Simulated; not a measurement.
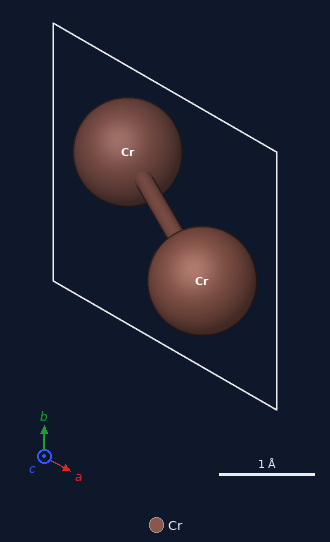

The structure (ball-and-stick view of the cell of the calculation, along the c axis). An atom can appear more than once, as a periodic image. Near neighbours in the periodic cell (some may lie outside the picture): Cr has 12 Cr at 2.71 Å.

## Single-point calculation, with input and output: Cr

- system: Cr (P6₃/mmc, 2 atoms in the cell)
- method: DFT, PBE, PAW with the program's default frozen-core files, scalar-relativistic

The structure derives from an entry of the Crystallography Open Database. It belongs to a series of runs on one base structure; here: spiral at q = 0, PAW files.

The input
```yaml
crystal:
  lattice:
    - [2.714, 0.0, 0.0]
    - [-1.357, 2.3503929459, 0.0]
    - [0.0, 0.0, 4.41]
  atoms:
    - { symbol: Cr, position: [0.3333333333, 0.6666666667, 0.25], spin: 0.9, spin_axis: [1.0, 0.0, 0.0] }
    - { symbol: Cr, position: [0.6666666667, 0.3333333333, 0.75], spin: 0.9, spin_axis: [1.0, 0.0, 0.0] }
magnetization:
  noncollinear: true
  spin_spiral: { q: [0.0, 0.0, 0.0] }
kpoints:
  mp_grid: { grid: [15, 15, 6] }
scf:
  occupations: { method: fermi_dirac, width: 0.03 }
  lower_state_search: "off"
hamiltonian:
  xc: pbe
  pseudopotentials: { kind: paw }
output:
  eigenvalues: false
```

Machine: 2 threads of Arm Neoverse V1, 24 GiB of memory available, shared host.

Command:
```bash
dft run input.yaml --threads 2 --pin off --max-ram 5120MiB --backend cpu --events-out ev --progress --plain --runs-dir out
```

What the program printed
```
settings of this run that can trade accuracy for cost: output.eigenvalues: false. Do not mix this run's numbers with those of runs without the same settings; the input reference describes each key
Engine: dft, aarch64-unknown-linux-gnu
Pseudopotentials: kind: paw
Pseudopotential: Cr, paw, valence charge 14, recommended cutoff 420 eV (normal), Cr.paw
Functional definition: PBE
  parameter kappa = 0.804
  parameter beta = 0.06672455060314922
  exchange = pbe_x(kappa = kappa, mu = beta*pi^2/3)
  correlation = pbe_c(beta = beta)
Crystal: 2 atoms, lattice volume = 28.131 Å³
Basis set: ecut = 420 eV, 549 PW (Γ)
Bands: 36, of which v1, the nominal top of the filled ones, is band 28 counted from 1 (27 counted from 0)
Symmetry: 24 space group operations
k-points: 108 of 1350
Spin spiral: q = (0, 0, 0) of the reciprocal vectors; moments are told in the frame that turns with it, a site's in that at the site
Non-local potential: Cr, projectors of the file, l = 0: 3, l = 1: 2, l = 2: 3, l = 3: 1
PAW form: soft (Blöchl's): semilocal exchange-correlation on the pseudo side does not see the compensation charge
PAW one-centre angular grid: Cr, 590 points (default); XC on 64 Gauss nodes
Initial density: superposition of atomic densities (chi_scale 0.1, normalization cell)
Starting moments: Σ|m| = 1.8 μB on 2 of 2 sites
Initial wavefunctions: pseudopotential atomic-orbital guess
Functional: x = pbe(κ = 0.804, μ = 0.2195149727645171), c = pbe(β = 0.06672455060314922)
SCF iter   1: F=—  HF=-6757.595158 eV  |F-HF|=—  |Δ(HF+E_count)|=         —  Δρ=2.36e-1  dr2=1.39e1  dr2_m=3.57e-1  ethr=3.10e-3  |M|=1.20e0 ∫|m|=1.20e0 μB  |m|>n=0.0e0 m-floor=0.0e0 τ_xc=1.3e-15 mc-row=0.0e0  β_m=0.30  ⟨swp⟩=3.3  Hψ=11762  notcnv=0
preconditioner: auto → none  [metal: Δε(μ)=0.001 eV  Ē_g=3.875 eV  σ=0.030 eV  W_gap=0.00  n_scr=8 (ndim 8)  ℏωp=24.3 eV  f_vac=0.000  D(μ)=4.33/eV (n_scr^D=66)]
SCF iter   2: F=—  HF=-6754.210610 eV  |F-HF|=—  |Δ(HF+E_count)|=    3.38e0  Δρ=3.33e-2  dr2=1.22e-1  dr2_m=1.17e-2  ethr=3.10e-3  |M|=1.63e0 ∫|m|=1.63e0 μB  |m|>n=0.0e0 m-floor=0.0e0 τ_xc=2.6e-9 mc-row=0.0e0  β_m=1.00  ⟨swp⟩=3.0  Hψ=10064  notcnv=0  defer=137
SCF iter   3: F=—  HF=-6754.180736 eV  |F-HF|=—  |Δ(HF+E_count)|=   2.99e-2  Δρ=2.12e-2  dr2=6.40e-2  dr2_m=9.24e-4  ethr=4.37e-4  |M|=1.68e0 ∫|m|=1.68e0 μB  |m|>n=0.0e0 m-floor=0.0e0 τ_xc=4.4e-9 mc-row=0.0e0  β_m=1.00  ⟨swp⟩=3.2  Hψ=7698  notcnv=0  defer=110
SCF iter   4: F=—  HF=-6754.146378 eV  |F-HF|=—  |Δ(HF+E_count)|=   3.44e-2  Δρ=2.99e-3  dr2=5.73e-4  dr2_m=5.78e-4  ethr=2.29e-4  |M|=1.71e0 ∫|m|=1.71e0 μB  |m|>n=0.0e0 m-floor=0.0e0 τ_xc=4.4e-9 mc-row=0.0e0  β_m=1.00  ⟨swp⟩=3.0  Hψ=7465  notcnv=0  defer=110
SCF iter   5: F=—  HF=-6754.145867 eV  |F-HF|=—  |Δ(HF+E_count)|=   5.11e-4  Δρ=1.60e-3  dr2=9.41e-5  dr2_m=1.64e-4  ethr=2.05e-6  |M|=1.73e0 ∫|m|=1.73e0 μB  |m|>n=0.0e0 m-floor=0.0e0 τ_xc=4.1e-9 mc-row=0.0e0  β_m=1.00  ⟨swp⟩=2.0  Hψ=4915  notcnv=0  defer=110
SCF iter   6: F=—  HF=-6754.146237 eV  |F-HF|=—  |Δ(HF+E_count)|=   3.70e-4  Δρ=1.09e-3  dr2=7.45e-6  dr2_m=7.72e-5  ethr=3.36e-7  |M|=1.75e0 ∫|m|=1.75e0 μB  |m|>n=0.0e0 m-floor=0.0e0 τ_xc=6.3e-9 mc-row=0.0e0  β_m=0.30  ⟨swp⟩=2.5  Hψ=6632  notcnv=0  defer=110
Mixer restart at iter 6: flushing history
spin-set hold released at iteration 6 (site moments contracting): the magnetisation degrees of freedom join the quasi-Newton model from the next iteration; the mixer history was flushed
SCF iter   7: F=—  HF=-6754.146793 eV  |F-HF|=—  |Δ(HF+E_count)|=   5.55e-4  Δρ=1.33e-3  dr2=4.12e-6  dr2_m=1.15e-4  ethr=2.66e-8  |M|=1.75e0 ∫|m|=1.75e0 μB  |m|>n=0.0e0 m-floor=0.0e0 τ_xc=6.3e-9 mc-row=0.0e0  β_m=0.65  ⟨swp⟩=2.7  Hψ=7220  notcnv=0  defer=110
SCF iter   8: F=—  HF=-6754.147583 eV  |F-HF|=—  |Δ(HF+E_count)|=   7.91e-4  Δρ=1.78e-3  dr2=7.00e-7  dr2_m=2.04e-4  ethr=1.47e-8  |M|=1.78e0 ∫|m|=1.78e0 μB  |m|>n=0.0e0 m-floor=0.0e0 τ_xc=3.0e-8 mc-row=0.0e0  β_m=0.56  ⟨swp⟩=3.0  Hψ=7801  notcnv=0  defer=110
SCF iter   9: F=—  HF=-6754.147834 eV  |F-HF|=—  |Δ(HF+E_count)|=   2.51e-4  Δρ=1.51e-3  dr2=6.36e-5  dr2_m=1.48e-4  ethr=2.50e-9  |M|=1.82e0 ∫|m|=1.83e0 μB  |m|>n=0.0e0 m-floor=0.0e0 τ_xc=3.5e-8 mc-row=0.0e0  β_m=0.39  ⟨swp⟩=3.0  Hψ=8332  notcnv=0  defer=110
SCF iter  10: F=—  HF=-6754.147944 eV  |F-HF|=—  |Δ(HF+E_count)|=   1.10e-4  Δρ=1.00e-3  dr2=2.10e-5  dr2_m=6.49e-5  ethr=2.50e-9  |M|=1.86e0 ∫|m|=1.86e0 μB  |m|>n=0.0e0 m-floor=0.0e0 τ_xc=4.6e-8 mc-row=0.0e0  β_m=0.35  ⟨swp⟩=3.1  Hψ=8453  notcnv=0  defer=110
SCF iter  11: F=—  HF=-6754.148012 eV  |F-HF|=—  |Δ(HF+E_count)|=   6.81e-5  Δρ=6.16e-4  dr2=1.33e-6  dr2_m=2.45e-5  ethr=2.50e-9  |M|=1.90e0 ∫|m|=1.90e0 μB  |m|>n=0.0e0 m-floor=0.0e0 τ_xc=6.7e-8 mc-row=0.0e0  β_m=0.71  ⟨swp⟩=3.0  Hψ=8256  notcnv=0  defer=110
SCF iter  12: F=—  HF=-6754.148037 eV  |F-HF|=—  |Δ(HF+E_count)|=   2.45e-5  Δρ=1.97e-4  dr2=3.54e-6  dr2_m=2.51e-6  ethr=2.50e-9  |M|=1.93e0 ∫|m|=1.93e0 μB  |m|>n=0.0e0 m-floor=0.0e0 τ_xc=4.5e-8 mc-row=0.0e0  β_m=0.71  ⟨swp⟩=3.0  Hψ=7952  notcnv=0  defer=110
SCF iter  13: F=—  HF=-6754.148044 eV  |F-HF|=—  |Δ(HF+E_count)|=   7.50e-6  Δρ=8.14e-5  dr2=1.41e-7  dr2_m=4.28e-7  ethr=2.50e-9  |M|=1.92e0 ∫|m|=1.92e0 μB  |m|>n=0.0e0 m-floor=0.0e0 τ_xc=2.2e-8 mc-row=0.0e0  β_m=0.86  ⟨swp⟩=3.0  Hψ=7612  notcnv=0  defer=110
iter 14 did not close the SCF: its close was put off for a magnetic moment that had not settled (scf_convergence_deferred on its scf_iter line)
SCF iter  14: F=-6754.148045 eV  HF=-6754.148045 eV  |F-HF|=6.07e-8  |Δ(HF+E_count)|=   3.25e-7  Δρ=3.08e-5  dr2=2.69e-9  dr2_m=6.12e-8  ethr=3.57e-10  |M|=1.92e0 ∫|m|=1.92e0 μB  |m|>n=0.0e0 m-floor=0.0e0 τ_xc=8.9e-9 mc-row=0.0e0  β_m=0.93  ⟨swp⟩=3.0  Hψ=8547  notcnv=0
iter 15 did not close the SCF: its close was put off for a magnetic moment that had not settled (scf_convergence_deferred on its scf_iter line)
SCF iter  15: F=-6754.148045 eV  HF=-6754.148045 eV  |F-HF|=4.77e-9  |Δ(HF+E_count)|=   2.05e-7  Δρ=1.08e-5  dr2=8.80e-10  dr2_m=7.46e-9  ethr=9.62e-12  |M|=1.92e0 ∫|m|=1.92e0 μB  |m|>n=0.0e0 m-floor=0.0e0 τ_xc=4.0e-9 mc-row=0.0e0  β_m=0.96  ⟨swp⟩=1.0  Hψ=12617  notcnv=0
SCF iter  16: F=-6754.148045 eV  HF=-6754.148045 eV  |F-HF|=9.91e-11  |Δ(HF+E_count)|=   1.04e-8  Δρ=2.74e-6  dr2=2.20e-10  dr2_m=4.84e-10  ethr=3.14e-12  |M|=1.92e0 ∫|m|=1.92e0 μB  |m|>n=0.0e0 m-floor=0.0e0 τ_xc=1.9e-9 mc-row=0.0e0  ⟨swp⟩=1.0  Hψ=11345  notcnv=0
SCF 1 converged in 16 iterations: F = -6754.148045 eV  dr2 = 2.20e-10
  greatest PAW one-centre occupation: 1.000 electrons in one spin orbital (limit 2), on the Cr atom at site 0 (counted from 0), in its partial waves of l = 0
```

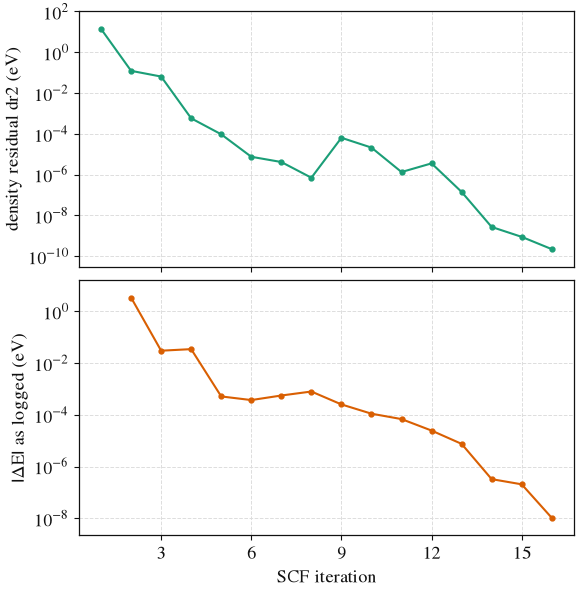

Convergence of the self-consistent field: density residual dr2 and size of the energy change against the SCF iteration. The residual falls unevenly and jumps up by a factor of two or more 2 times on the way down.

```
SCF converged after 16 iterations
Magnetization: |M| = 1.9201 μB,  M = (+1.9201, +0.0000, +0.0000) μB
Absolute magnetization: 1.9221 μB (∫|m|, with the PAW one-centre terms)
  site 0: m = (+0.8832, +0.0000, +0.0000) μB, |m| = 0.8832 μB  (R = 1.12 Å)
  site 1: m = (+0.8832, +0.0000, +0.0000) μB, |m| = 0.8832 μB  (R = 1.12 Å)
Free energy (F): -6754.148045 eV
Harris-Foulkes:  -6754.148045 eV  (|F-HF|=9.91e-11)
Internal energy: -6754.135723 eV  (E = F + TS)
E sigma→0 (E₀):  -6754.141884 eV
Entropy (-TS):   -0.012322 eV (-6.161 meV/atom)
Fermi energy:    15.264567 eV
--- Per-component energies (eV) ---
  E_band       = -392.865654
  E_kinetic    = 678.639167
  E_local      = -2696.188328  (includes V_loc(G=0)·N_el)
  E_nonlocal   = 157.231228
  E_hartree    = 1148.633739
  E_xc         = -276.597066
  E_vxc        = -352.576108  (∫ρ·V_xc dr)
  E_paw        = -2389.033282  (= ΣΔE_a)
  E_vpaw       = -477.240848  (= ΣTr[D̂ρ^β])
  E_aug_tail   = 0.000784  (compensation charges beyond the density's cutoff)
  E_ewald      = -3376.821965
  E_smearing   = -0.012322  (= −TS)
  E_closure    = 0.000000  (closes the sum)
  Σ components = -6754.148045   (vs F -6754.148045, Δ=0.00e0)
settings of this run that can trade accuracy for cost: output.eigenvalues: false. Do not mix this run's numbers with those of runs without the same settings; the input reference describes each key
```

Key numbers

```json
{"quantity": "outcome", "value": "converged"}
{"quantity": "space group (tolerance 0.01 Å)", "value": "P6₃/mmc (194)"}
{"quantity": "electrons treated", "value": "28"}
{"quantity": "free energy", "value": "−6754.1480 eV"}
{"quantity": "Fermi energy", "value": "15.265 eV"}
{"quantity": "net moment of the cell", "value": "1.92 μB"}
{"quantity": "integrated absolute moment", "value": "1.92 μB"}
{"quantity": "wall time", "value": "27 s (CPU time 54 s)"}
{"quantity": "peak memory", "value": "0.45 GiB"}
```
